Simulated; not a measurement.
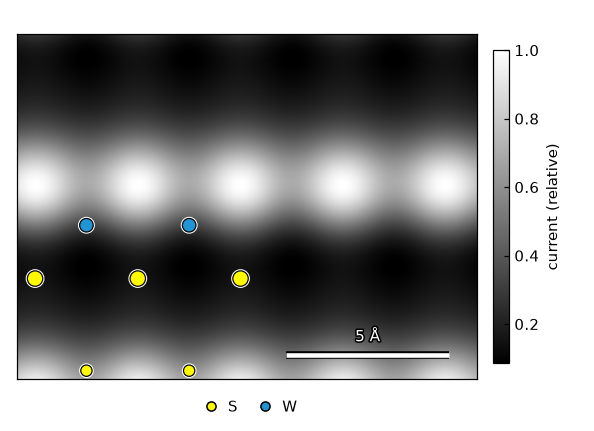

Constant-height image 4.5 Å above the topmost atom of WS2(012) (R3m bulk, 10 atomic planes (those closer than 0.6 Å count as one), 12 Å, S-terminated), sample bias −2.00 V. The atoms seen from above are drawn over one corner (deeper ones smaller).

The STM signal is simulated in the Tersoff–Hamann approximation. Bias windows are sharp sums over the levels of the k mesh.

Method: DFT PBE, scalar-relativistic, plane waves, PAW. Cutoff 420 eV, 19 × 9 k-points, Gaussian smearing 0.05 eV, dipole correction. The slab is a cut without reconstruction beyond its cell, at the source's lattice constants, with its lower half held fixed and the rest relaxed. Its faces differ (S on top, WS below), so the slab is asymmetric; states at the Fermi level may come from the unlike faces. No spin polarisation. Spin–orbit coupling is left out; with W it can shift levels and gaps. The run warns that the functional's potential is rough in the thin density of the vacuum, where the tip is; weak contrasts and barriers may feel it.

```yaml
crystal:
  lattice:
    - [3.15800, 0.00000, 0.00000]
    - [0.00000, 6.42736, 0.00000]
    - [0.00000, 0.00000, 31.80310]
  atoms:
    - { symbol: W, position: [0.50000, 0.87929, 0.31443] }
    - { symbol: S, position: [0.00000, 0.60274, 0.32779] }
    - { symbol: S, position: [0.00000, 0.06977, 0.35572] }
    - { symbol: W, position: [0.00000, 0.75859, 0.39690] }
    - { symbol: S, position: [0.50000, 0.48203, 0.41026] }
    - { symbol: S, position: [0.50000, 0.94906, 0.43818] }
    - { symbol: W, position: [0.50000, 0.63788, 0.47936] }
    - { symbol: S, position: [0.00000, 0.36502, 0.49517] }
    - { symbol: S, position: [0.00000, 0.83486, 0.52074] }
    - { symbol: W, position: [0.00000, 0.52702, 0.56413] }
    - { symbol: S, position: [0.50000, 0.25516, 0.58092] }
    - { symbol: S, position: [0.50000, 0.72976, 0.60435] }
    - { symbol: W, position: [0.50000, 0.42534, 0.64876] }
    - { symbol: S, position: [0.00000, 0.17031, 0.67206] }
    - { symbol: S, position: [0.00000, 0.62340, 0.68870] }
```

The last single point took 3.4 min on 2 threads of Intel(R) Xeon(R) Platinum 8259CL CPU @ 2.50GHz (Skylake/Cascade Lake) (shared host), peak memory 2.1 GiB.

Question: What lies under the maxima and minima of this image?

Answer: The brightest spots lie over the top S atoms; the darkest points are over points 1.6 Å to the side of the S atoms 0.5 Å below the top plane. The brightest point carries 12 times the current of the darkest.
